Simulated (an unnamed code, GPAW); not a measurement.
## Energy-loss spectra of MoI2O2 (model structure) at finite momentum

What would EELS show for MoI2O2 (model structure) at finite q? The cell was made here by substitution or stacking, whether or not such a phase is known. The cell is first relaxed with the unnamed code.

Method: DFT, PBE, plane-wave PAW (GPAW data sets), scalar-relativistic, RPA, finite momentum transfer, in GPAW 26.7.0.

## 1. The structure

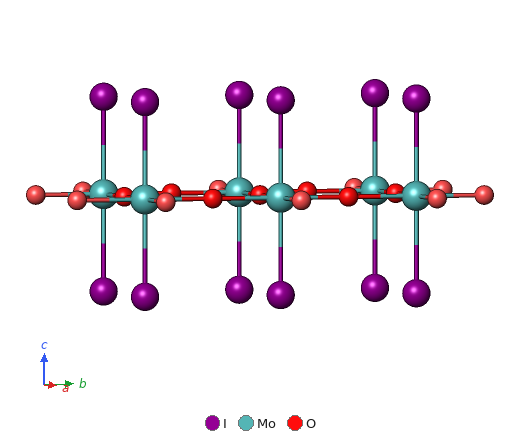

Start, viewed from the side, with the c axis up; iodine purple, molybdenum teal, oxygen red. 1×2×1 cells are drawn. Some periodic images of atoms are drawn too.

The cell holds 5 atoms: 2 I, 1 Mo and 2 O. Its edges and angles: a = 3.701 Å, b = 3.856 Å, c = 34.355 Å, α = 90.0°, β = 90.0°, γ = 90.0°. All W replaced by Mo in a single layer of WI2O2. Vacuum lies along c. The height across the vacuum is the one that the program set for its solve, not the one typed.

## 2. Relaxation

Spectra hang on bond lengths, so the cell is first brought to its minimum.

This step: DFT, PBE, plane-wave PAW, default files, scalar-relativistic, relaxation (unnamed code).

File input.yaml:

```yaml
crystal:
  lattice:
    - [3.70121734, 0.0, 0.0]
    - [0.0, 3.85574741, 0.0]
    - [0.0, 0.0, 21.34500075]
  atoms:
    - { symbol: I, position: [0.0, 0.0, 0.62362897] }
    - { symbol: I, position: [0.0, 0.0, 0.37637103] }
    - { symbol: Mo, position: [0.0, 0.0, 0.5] }
    - { symbol: O, position: [0.5, 0.0, 0.5] }
    - { symbol: O, position: [0.0, 0.5, 0.5] }
  periodic: [true, true, false]
kpoints:
  mp_grid: { grid: [6, 6, 1] }
scf:
  occupations: { method: fermi_dirac, width: 0.05 }
hamiltonian:
  xc: pbe
output:
  forces: true
  stress: true
relax:
  f_tol: 0.02
  max_steps: 50
  cell: {}
```

Run with:

```bash
> dft run input.yaml --threads 1 --pin off --max-ram 4096MiB --backend cpu --events-out ev --progress --plain --runs-dir out
```

Numbers of over 12 decimals in the logs are rounded to 6 here.

What it wrote:

```text
[...]
cell:  # Å, volume = 496.4918 Å³
    - [3.801484, 0, 0]
    - [0, 3.801574, 0]
    - [0, 0, 34.355442]
  atoms:
    - { symbol: I, position: [-1.518865581512482e-18, 0, 0.390408] }
    - { symbol: I, position: [1.5188655815124823e-18, 0, 0.230891] }
    - { symbol: Mo, position: [0, 0, 0.310649] }
    - { symbol: O, position: [0.500000, 0, 0.310649] }
    - { symbol: O, position: [0, 0.500000, 0.310649] }
[key lines of the parts left out:]
SCF converged after 8 iterations
Free energy (F): -21117.400070 eV
Fermi energy:    -5.261124 eV
P = ½ c Tr σ = 0.0010 N/m
```

Elapsed: 1.8 min, on 1 thread of Intel Xeon Platinum 8488C (Sapphire Rapids), shared host; peak memory 0.78 GiB.

With the open boundary the program solves in a cell lengthened to 34.4 Å along the normal; volumes below are of that cell.

Step by step:

```csv
step,energy less that of the first step (eV),largest force component (eV/Å),volume (Å³)
1,0.0000,1.0153,490.29
2,-0.1281,0.5154,496.25
3,-0.1768,0.1563,495.94
4,-0.1811,0.0002,497.38
5,-0.1818,0.0010,496.22
6*,-0.1848,0.0010,496.22
7,-0.1847,0.0000,496.49
8*,-0.1848,0.0000,496.49
```

Relaxation steps marked * repeat the geometry before them on a plane-wave basis chosen anew for their cell, so energy and pressure can jump there.

The run keeps the 8 symmetry operations that it works with, so distortions that break them were not tested.

```csv
cell as run,before,after,change
a (Å),3.701,3.801,+2.7 %
b (Å),3.856,3.802,-1.4 %
```

The atoms that moved most (Å, along periodic axes as changes of fractional coordinates times the final cell, across vacuum about the mean position):

```csv
atom,dx,dy,dz,length
I2,0.000,0.000,-0.101,0.101
I1,0.000,0.000,0.101,0.101
```

Final coordinates:

```cif
data_structure
_symmetry_space_group_name_H-M 'P 1'
_symmetry_Int_Tables_number 1
_cell_length_a 3.8015
_cell_length_b 3.8016
_cell_length_c 34.3554
_cell_angle_alpha 90.000
_cell_angle_beta 90.000
_cell_angle_gamma 90.000
_cell_volume 496.49
loop_
_atom_site_label
_atom_site_type_symbol
_atom_site_fract_x
_atom_site_fract_y
_atom_site_fract_z
_atom_site_occupancy
I1 I 0.00000 0.00000 0.39041 1
I2 I 0.00000 0.00000 0.23089 1
Mo3 Mo 0.00000 0.00000 0.31065 1
O4 O 0.50000 0.00000 0.31065 1
O5 O 0.00000 0.50000 0.31065 1
```

## 3. Ground state

The self-consistent density comes first; it also tells whether there is a gap, which decides the occupations and the need for a Drude term.

This step: DFT, PBE, plane-wave PAW (GPAW data sets), scalar-relativistic, ground state (GPAW 26.7.0).

The cell differs from the one that the last finished run ended in (c 34.355 → 21.345 Å).

File gs.py:

```python
from ase import Atoms
from ase.dft.bandgap import bandgap
from gpaw import GPAW, PW, FermiDirac

atoms = Atoms(['I', 'I', 'Mo', 'O', 'O'],
              cell=[[3.801528766467, 0.000000000000, 0.000000000000],
                    [0.000000000000, 3.801528766467, 0.000000000000],
                    [0.000000000000, 0.000000000000, 21.345000750000]],
              scaled_positions=[[1.000000000000, 1.000000000000, 0.628373438000],
                                [0.000000000000, 0.000000000000, 0.371626562000],
                                [1.000000000000, 0.000000000000, 0.500000000000],
                                [0.500000000000, 0.000000000000, 0.500000000000],
                                [1.000000000000, 0.500000000000, 0.500000000000]],
              pbc=[True, True, False])
atoms.calc = GPAW(mode=PW(450), xc='PBE', kpts={'size': (6, 6, 1), 'gamma': True},
                  occupations=FermiDirac(0.05), maxiter=150, txt='gs.txt')
print('energy (eV)', atoms.get_potential_energy())
print('Fermi level (eV)', atoms.calc.get_fermi_level())
print('valence electrons', atoms.calc.get_number_of_electrons())
print('gap (eV)', bandgap(atoms.calc, output=None)[0])
print('direct gap (eV)', bandgap(atoms.calc, direct=True, output=None)[0])
atoms.calc.write('gs.gpw')
```

Run with:

```bash
> OMP_NUM_THREADS=1 python gs.py
```

What it wrote:

```text
__  _  _
 | _ |_)|_||  |
 |__||  | ||/\| - 26.7.0

Versions:
  Python: 3.12.14
  ASE:    3.29.0
  Numpy:  2.5.5
  Scipy:  1.18.1
  Libxc:  7.0.0

Input parameters:
  mode=PW(ecut=450.000000),
  kpts=MonkhorstPack(size=(6, 6, 1), gamma=True),
  maxiter=150,
  occupations=Occupations(name='fermi-dirac', width=0.05, fixmagmom=False),
  xc=XC(name='PBE')

Diagonalizing LCAO Hamiltonian
Converting LCAO to pw mode
[...]
|          0 |       -64.465 |     2.000 |
|        ... |               |           |
|         13 |        -4.128 |     2.000 |
|         14 |        -4.128 |     2.000 |
[...]
|         26 |         3.204 |     0.000 |
|         27 |         3.862 |     0.000 |

No gap
No difference between direct/indirect transitions
vacuum-level: 3.645  # V

--- standard output ---
energy (eV) -28.488006
Fermi level (eV) -1.625803
valence electrons 40.0
gap (eV) 0.0
direct gap (eV) 0.0
[key lines of the parts left out:]
Converged in 12 steps
Free energy:     -28.496132
dipole moment: (25.142724, -25.142655, 0.000194)  # |e|*Ang
```

Read-outs, printed or worked out from the files:

```
energy       : -28.49 eV
Fermi energy : -1.626 eV
electrons    : 40
```

There are states at the Fermi level within the smearing, so the occupations stay smeared.

## 4. Bands for the response

The response needs many more empty bands than the density does.

This step: DFT, PBE, plane-wave PAW (GPAW data sets), scalar-relativistic, bands at fixed density (GPAW 26.7.0).

File nscf.py:

```python
from ase.dft.bandgap import bandgap
from gpaw import GPAW, FermiDirac

calc = GPAW('gs.gpw').fixed_density(kpts={'size': (18, 18, 1), 'gamma': True}, nbands=80, convergence={'bands': 74},
                                    occupations=FermiDirac(0.05), txt='nscf.txt')
print('gap (eV)', bandgap(calc, output=None)[0])
print('direct gap (eV)', bandgap(calc, direct=True, output=None)[0])
print('top band over the Fermi level (eV)', min(calc.get_eigenvalues(kpt=k)[73] for k in range(len(calc.get_ibz_k_points()))) - calc.get_fermi_level())
calc.write('full.gpw', mode='all')
```

Run with:

```bash
> OMP_NUM_THREADS=1 python nscf.py
```

What it wrote:

```text
Diagonalizing LCAO Hamiltonian
Converting LCAO to pw mode
convergence criteria:
- Maximum integral of absolute [eigenst]ate change: 4e-08 eV^2 / valence electron
maximum number of iterations: 150

SCF iterations
|iter     |      energy | eigst |  dens |
|iter:   1||             | +3.45 |       |
|iter:   2||             | +2.16 |       |
|iter:   3||             | +1.27 |       |
[...]
|iter:  18||             | -6.75 |       |
|iter:  19||             | -7.13 |       |
|iter:  20||             | -7.49c|       |
SCF steps: 20
  __  _  _
 | _ |_)|_||  |
 |__||  | ||/\| - 26.7.0

Versions:
  Python: 3.12.14
  ASE:    3.29.0
  Numpy:  2.5.5
  Scipy:  1.18.1
  Libxc:  7.0.0

Input parameters:
  mode=PW(ecut=450.000000),
  convergence={'bands': 74},
  gpts=array([ 20,  20, 105]),
  kpts=MonkhorstPack(size=(18, 18, 1), gamma=True),
  maxiter=150,
  nbands=80,
  occupations=Occupations(name='fermi-dirac', width=0.05, fixmagmom=False),
  parallel={},
  xc=XC(name='PBE')

--- standard output ---
gap (eV) 0.0
direct gap (eV) 0.0
top band over the Fermi level (eV) 18.697393
```

## 5. Loss at finite momentum

At finite momentum transfer the loss function −Im 1/ε shows plasmons and single-particle transitions.

This step: DFT, PBE, plane-wave PAW (GPAW data sets), scalar-relativistic, RPA, finite momentum transfer (GPAW 26.7.0).

File eels.py:

```python
import numpy as np
from gpaw.response.df import DielectricFunction

df = DielectricFunction('full.gpw', frequencies={'type': 'nonlinear', 'domega0': 0.03, 'omega2': 8},
                        ecut=80,
                        eta=0.2,
                        nbands=74,
                        truncation='2D',
                        txt='df.txt')
for i, q_c in enumerate([[0.0555555556, 0.0000000000, 0.0000000000], [0.1666666667, 0.0000000000, 0.0000000000], [0.3333333333, 0.0000000000, 0.0000000000], [0.5000000000, 0.0000000000, 0.0000000000], [0.7777777778, 0.0000000000, 0.0000000000], [1.0000000000, 0.0000000000, 0.0000000000]]):
    df.get_eels_spectrum(xc='RPA', q_c=np.array(q_c), filename=f'eels_{i}.csv')
```

Run with:

```bash
> OMP_NUM_THREADS=1 python eels.py
```

What it wrote:

```text
Using integrator: PointIntegrator
NonLinearFrequencyDescriptor(from 0.000 to 83.625 eV, 524 points)
Nonperiodic BCs:  [False False  True]
Using integrator: PointIntegrator
NonLinearFrequencyDescriptor(from 0.000 to 83.625 eV, 524 points)
Nonperiodic BCs:  [False False  True]
Using integrator: PointIntegrator

Calculating chi0 body with:
    Ground state adapter containing:
    Number of spins: 1
    Number of kpoints: 324
    Number of irreducible kpoints: 55
    Number of completely occupied states: 18
    Number of partially occupied states: 23

    Linear response parametrization:
    q_c: [0.0555555556, 0.0, 0.0]
    Number of frequency points: 524
    Planewave cutoff: 80.0
    Number of bands: 74
    Number of planewaves: 489
    Broadening (eta): 0.2

Integrating chi0 body.

Symmetries of q_c:
    Direct symmetries (Uq -> q): 4
    Indirect symmetries (TUq -> q): 0
In total 4 allowed symmetries.

180 groups of equivalent kpoints. 44.444444% reduction.

Integral kind: spectral function
```

This step gave:

```
centre of weight of the strongest loss peak in the window : 2.774 eV
```

The loss function −Im 1/ε(q,E) has structure finer than the step of the table below, so its rows give means over 2 eV, whole bins alone (the curve runs from 0 to 18.6 eV). Peaks (eV: height): q = 0.09 Å⁻¹ 2.6: 1.29, 11.0: 1.00, 15.2: 0.783; q = 0.28 Å⁻¹ 3.1: 0.434, 11.5: 0.533, 16.4: 0.612; q = 0.55 Å⁻¹ 3.3: 0.212, 16.7: 0.435; q = 0.83 Å⁻¹ 3.3: 0.170, 6.3: 0.111, 17.3: 0.324.

The momentum lies along (1.00, 0.00, 0.00); shown as far as the bands summed reach, 19 eV; for a sheet the height is as the program scales it. The loss function −Im 1/ε(q,E) by energy loss; means over each step:

```csv
energy loss (eV),q = 0.09 Å⁻¹,q = 0.28 Å⁻¹,q = 0.55 Å⁻¹,q = 0.83 Å⁻¹
2,0.605,0.126,0.0411,0.0221
4,0.666,0.307,0.155,0.0973
6,0.417,0.191,0.123,0.0801
8,0.473,0.175,0.0818,0.0604
10,0.849,0.348,0.154,0.101
12,0.751,0.498,0.254,0.140
14,0.630,0.454,0.315,0.204
16,0.698,0.571,0.403,0.285
```

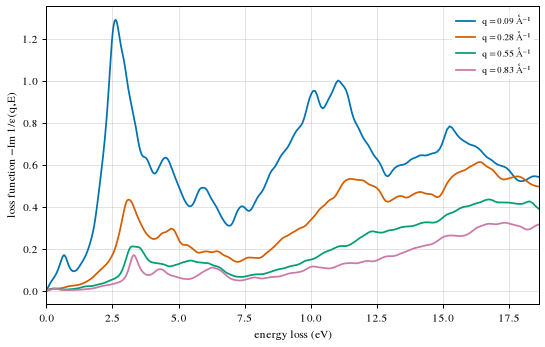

Loss function −Im 1/ε(q,E) against energy loss.

## 6. Outcome

* centre of weight of the strongest loss peak in the window (loss at finite momentum, q = 0.09 per Å): 2.77 eV

What this shows: At q = 0.09 Å⁻¹ the loss function has distinct maxima near 2.6 eV, 10.1 eV, 11.0 eV and 15.3 eV. Heights and fine structure depend on the k-mesh and the broadening typed. Spin-orbit coupling is left out although heavy atoms are present. The run has no spin polarisation; a magnetic or correlated state could open a gap and remove the low-energy features. The window ends at 19 eV, and stronger loss can lie above it. 

[Machine, clock and banner lines and Python warnings are left out of the logs.]

[Logs are printed without paths, hosts, clocks, repeated set-up lines and the standing remarks that a program may print on its own settings, such as how far it seeks lower states.]

[Hosts, paths, dates, database ids (printed as entryN), source tags and the programs' standing remarks are cut or masked in the printed files.]
